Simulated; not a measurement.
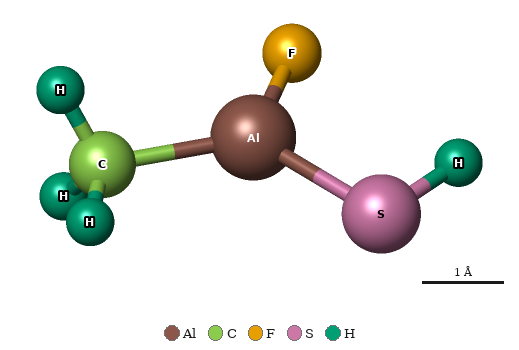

*The structure as given in the input (ball-and-stick view, seen at a tilt). Sticks mark near contacts.*

## Phonon calculation, with input and output: CH₄AlFS

System: CH₄AlFS.
Method: RKS PBE0-D4/def2-TZVP.

The geometry comes from this level: PBE0-D4/def2-TZVP. Figures and captions count atoms from 1; the log counts them from 0 in places.

**Input file**
```yaml
crystal:
  periodic: [false, false, false]
  atoms:
    - {symbol: Al, position_ang: [-1.243148, 0.236356, -0.325510]}
    - {symbol: C, position_ang: [-0.362987, -0.747323, -1.735953]}
    - {symbol: F, position_ang: [-2.191218, -0.540932, 0.781835]}
    - {symbol: S, position_ang: [-1.064916, 2.392296, -0.083875]}
    - {symbol: H, position_ang: [0.222443, -0.090660, -2.383318]}
    - {symbol: H, position_ang: [0.309141, -1.503946, -1.320997]}
    - {symbol: H, position_ang: [-1.093498, -1.274349, -2.356436]}
    - {symbol: H, position_ang: [-1.863955, 2.398397, 0.997697]}
basis:
  gaussian: {orbitals: def2-TZVP}
hamiltonian: {xc: pbe0, dispersion: d4}
phonons: {temperatures: {t_min: 298.15, t_max: 900, t_step: 200}}
```

Launch command:
```bash
dft run in.yaml --threads 8 --pin off --events-out ev --progress --plain --max-ram 19148MiB
```

**The program's output**
```
Functional definition: PBE0
  name "PBE0"
  cite "Adamo & Barone, J. Chem. Phys. 110, 6158 (1999) doi:10.1063/1.478522"
  cite "Perdew, Burke & Ernzerhof, Phys. Rev. Lett. 77, 3865 (1996) doi:10.1103/PhysRevLett.77.3865"
  parent pbe
  parameter a = 0.25
  parameter kappa = 0.804
  parameter beta = 0.06672455060314922
  exchange = (1 - a)*pbe_x(kappa = kappa, mu = beta*pi^2/3) + a*exact_x
  correlation = pbe_c(beta = beta)
1062 factors; their error is unknown
mean field evaluation 1: about -21238.8129 eV, gradient 6.2e1 eV
mean field evaluation 2: about -21233.9225 eV, gradient 8.0e1 eV
mean field evaluation 4: about -21246.4377 eV, gradient 3.5e0 eV
mean field evaluation 8: about -21246.4637 eV, gradient 4.2e-2 eV
mean field evaluation 16: about -21246.5062 eV, gradient 1.5e-5 eV
mean field -21246.50615553 eV, -780.7946998164 hartree, gradient 1.5e-5 eV, S^2 0.000000; 0 other end points of the search recorded, 0 dependent functions left out
the calculation of the forces begins
reference -21246.50618550 eV, -780.7947009182 hartree; 24, 24 occupied and 136, 136 virtual orbitals, 1062 factors
these checks for a lower state are left out or cut short: stability, starts, cluster_reference, orbital_swaps, neighbouring_geometries, increment
1062 factors; their error is unknown
mean field -21246.50610234 eV, -780.7946978621 hartree, gradient 2.1e-6 eV, S^2 0.000000; 0 other end points of the search recorded, 0 dependent functions left out
[... from here on the field's lines of each further geometry are left out, up to the last ...]
the calculation of the forces begins
reference -21246.50613403 eV, -780.7946990267 hartree; 24, 24 occupied and 136, 136 virtual orbitals, 1062 factors
these checks for a lower state are left out or cut short: stability, starts, cluster_reference, orbital_swaps, neighbouring_geometries, increment
1062 factors; their error is unknown
mean field -21246.50609940 eV, -780.7946977538 hartree, gradient 9.8e-7 eV, S^2 0.000000; 0 other end points of the search recorded, 0 dependent functions left out
the calculation of the forces begins
reference -21246.50612938 eV, -780.7946988555 hartree; 24, 24 occupied and 136, 136 virtual orbitals, 1062 factors
Total energy: -21246.62827253 eV, -780.7991875336 hartree
Atom 0 at    -1.243148     0.236356    -0.325510 Å, force    -0.000883    -0.000549    -0.000122 eV/Å
Atom 1 at    -0.362987    -0.747323    -1.735953 Å, force     0.000793    -0.001030    -0.000793 eV/Å
Atom 2 at    -2.191218    -0.540932     0.781835 Å, force     0.000185    -0.000501     0.000061 eV/Å
Atom 3 at    -1.064916     2.392296    -0.083875 Å, force     0.001372     0.001120    -0.001340 eV/Å
Atom 4 at     0.222443    -0.090660    -2.383318 Å, force    -0.000796    -0.001604     0.000859 eV/Å
Atom 5 at     0.309141    -1.503946    -1.320997 Å, force    -0.001670     0.001967    -0.001054 eV/Å
Atom 6 at    -1.093498    -1.274349    -2.356436 Å, force     0.001689     0.001377     0.001601 eV/Å
Atom 7 at    -1.863955     2.398397     0.997697 Å, force    -0.000689    -0.000780     0.000788 eV/Å
Dipole moment:     0.120253    -0.090365    -0.182574 e Å
Vibrations: 50.38 141.91 196.69 206.81 276.09 451.70 617.52 662.25 667.90 710.74 862.66 1225.29 1439.54 1440.45 2708.92 3046.61 3125.25 3139.99 cm⁻¹, zero-point energy 1.300018 eV
```

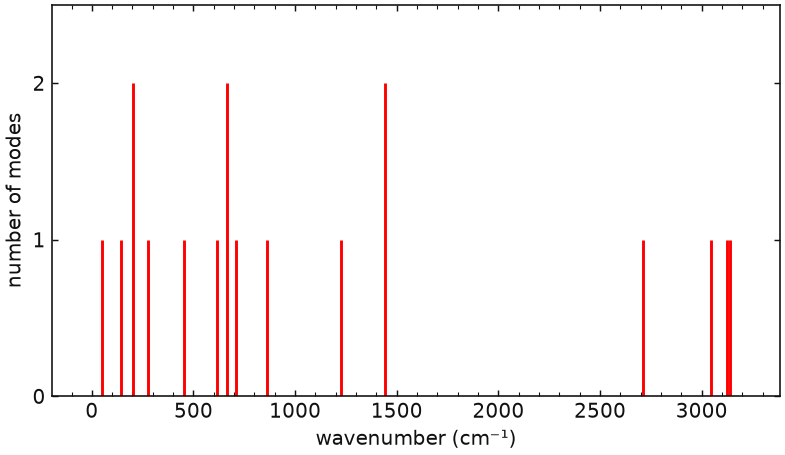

*Harmonic vibrational wavenumbers from the force constants; neighbouring modes closer than 14 cm⁻¹ are counted in one stick.*

18 modes from 50 to 3140 cm⁻¹, none imaginary.

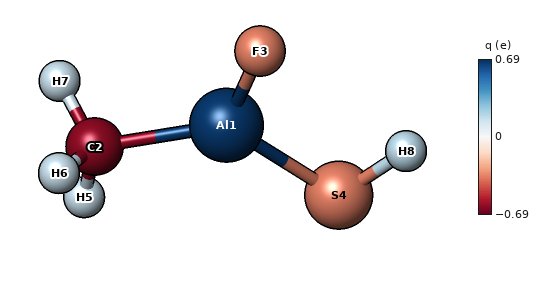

*Mulliken charges, as the colour of each atom (ball-and-stick view, seen at a tilt; atoms are numbered from 1 in the order of the input).*

By element: Al +0.66, C −0.61, F −0.34, S −0.35 and H +0.15 to +0.18 e.

**Key numbers**

| quantity | value |
| --- | --- |
| outcome | converged |
| total energy | −21246.6283 eV |
| mean-field energy | −21246.5062 eV |
| dispersion energy | −0.1221 eV |
| largest force (length of the vector) | 0.003 eV/Å |
| dipole moment | 1.14 D |
| hardware | 8 threads of Arm Neoverse V2, 23 GiB of memory available, shared host |
| wall time | 27 s (CPU time 3.1 min) |
| peak memory | 0.66 GiB |
